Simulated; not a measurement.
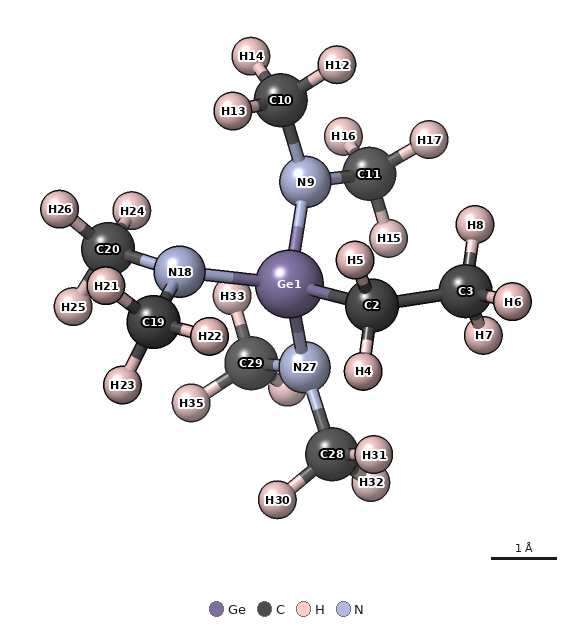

**Figure 1.** The structure as given in the input (ball-and-stick view, seen at a tilt; atoms are numbered from 1 in the order of the input). Sticks mark near contacts. Bond lengths as drawn: C–C 1.53 Å, C–Ge 1.96 Å, C–H 1.10 to 1.11 Å, C–N 1.44 to 1.45 Å and Ge–N 1.84 to 1.85 Å.

## Single-point calculation of C$_{8}$H$_{23}$GeN$_{3}$

System: C$_{8}$H$_{23}$GeN$_{3}$ (GeEt(NMe2)3).
Method: RKS PBE/6-31G*.

Some settings of this run were made unusual or wrong on purpose. The geometry comes from this level: r2SCAN-D4/def2-SVP.

### Input
```yaml
crystal:
  periodic: [false, false, false]
  atoms:
    - {symbol: Ge, position_ang: [-0.053180, 0.108212, 0.248179]}
    - {symbol: C, position_ang: [0.072293, -0.013370, 2.198145]}
    - {symbol: C, position_ang: [1.086191, -1.074700, 2.628718]}
    - {symbol: H, position_ang: [-0.920807, -0.208554, 2.637762]}
    - {symbol: H, position_ang: [0.376494, 0.985501, 2.556104]}
    - {symbol: H, position_ang: [1.179502, -1.131784, 3.725650]}
    - {symbol: H, position_ang: [0.804903, -2.076953, 2.266165]}
    - {symbol: H, position_ang: [2.086136, -0.855696, 2.221062]}
    - {symbol: N, position_ang: [1.554050, 0.228313, -0.632185]}
    - {symbol: C, position_ang: [2.302664, 1.463267, -0.619386]}
    - {symbol: C, position_ang: [2.356286, -0.938959, -0.912716]}
    - {symbol: H, position_ang: [3.130415, 1.457009, 0.125544]}
    - {symbol: H, position_ang: [1.638364, 2.308740, -0.382339]}
    - {symbol: H, position_ang: [2.765594, 1.662401, -1.608179]}
    - {symbol: H, position_ang: [1.742530, -1.849826, -0.839005]}
    - {symbol: H, position_ang: [2.784879, -0.895626, -1.935775]}
    - {symbol: H, position_ang: [3.214016, -1.048440, -0.211682]}
    - {symbol: N, position_ang: [-0.898420, 1.685309, -0.205687]}
    - {symbol: C, position_ang: [-1.960072, 2.211309, 0.618895]}
    - {symbol: C, position_ang: [-1.022033, 2.046793, -1.600099]}
    - {symbol: H, position_ang: [-1.981648, 3.318781, 0.572176]}
    - {symbol: H, position_ang: [-1.812899, 1.934483, 1.674558]}
    - {symbol: H, position_ang: [-2.972462, 1.858964, 0.316814]}
    - {symbol: H, position_ang: [-0.185455, 1.622528, -2.177573]}
    - {symbol: H, position_ang: [-1.970934, 1.694565, -2.062976]}
    - {symbol: H, position_ang: [-0.992022, 3.148016, -1.725036]}
    - {symbol: N, position_ang: [-0.771529, -1.462608, -0.405767]}
    - {symbol: C, position_ang: [-1.729574, -2.226411, 0.356417]}
    - {symbol: C, position_ang: [-0.931146, -1.611786, -1.835542]}
    - {symbol: H, position_ang: [-2.787131, -1.946429, 0.147908]}
    - {symbol: H, position_ang: [-1.561176, -2.106392, 1.437767]}
    - {symbol: H, position_ang: [-1.636816, -3.307973, 0.130363]}
    - {symbol: H, position_ang: [-0.178227, -1.010415, -2.369180]}
    - {symbol: H, position_ang: [-0.792715, -2.668751, -2.141232]}
    - {symbol: H, position_ang: [-1.936049, -1.299498, -2.197859]}
basis:
  gaussian: {orbitals: "6-31G*", final_grid: {core_spheres: 1, valence_spheres: 1, degree: 5}}
hamiltonian: {xc: {name: PBE}}
scf: {omitted_lower_state_checks: [starts]}
```

Hardware: 4 threads of Arm Neoverse V1, 23 GiB of memory available, shared host.

Launched with:
```bash
dft run in.yaml --threads 4 --pin off --events-out ev --progress --plain --max-ram 6963MiB
```

### The program's output
```
Functional definition: PBE
  name "PBE"
  cite "Perdew, Burke & Ernzerhof, Phys. Rev. Lett. 77, 3865 (1996) doi:10.1103/PhysRevLett.77.3865"
  parent pbe
  parameter kappa = 0.804
  parameter beta = 0.06672455060314922
  exchange = pbe_x(kappa = kappa, mu = beta*pi^2/3)
  correlation = pbe_c(beta = beta)
these checks for a lower state are left out or cut short: starts
3259 factors; their error is unknown
mean field evaluation 1: about -69594.2410 eV, gradient 1.2e2 eV
mean field evaluation 2: about -69534.5122 eV, gradient 2.0e2 eV
mean field evaluation 4: about -69625.5137 eV, gradient 1.3e1 eV
mean field evaluation 8: about -69625.8612 eV, gradient 3.6e-1 eV
mean field evaluation 16: about -69565.5309 eV, gradient 1.5e0 eV
mean field evaluation 32: about -69565.5598 eV, gradient 1.0e-3 eV
mean field -69565.55984699 eV, -2556.4871711469 hartree, gradient 5.8e-5 eV, S^2 0.000000; 0 other end points of the search recorded, 0 dependent functions left out
reference -69565.55988604 eV, -2556.4871725820 hartree; 62, 62 occupied and 184, 184 virtual orbitals, 3259 factors
Total energy: -69565.55988604 eV, -2556.4871725820 hartree
Checks for a lower state left out: starts
```

### What the run reported

| quantity | value |
| --- | --- |
| outcome | converged |
| total energy | −69565.5599 eV |
| SCF solution under orbital rotations | stable |
| wall time | 12 s (CPU time 43 s) |
| peak memory | 1.3 GiB |

### Diagnosis

A setting was made wrong on purpose: grid. The run converged all the same; its numbers are those of the faulty input and shouldn't be used.
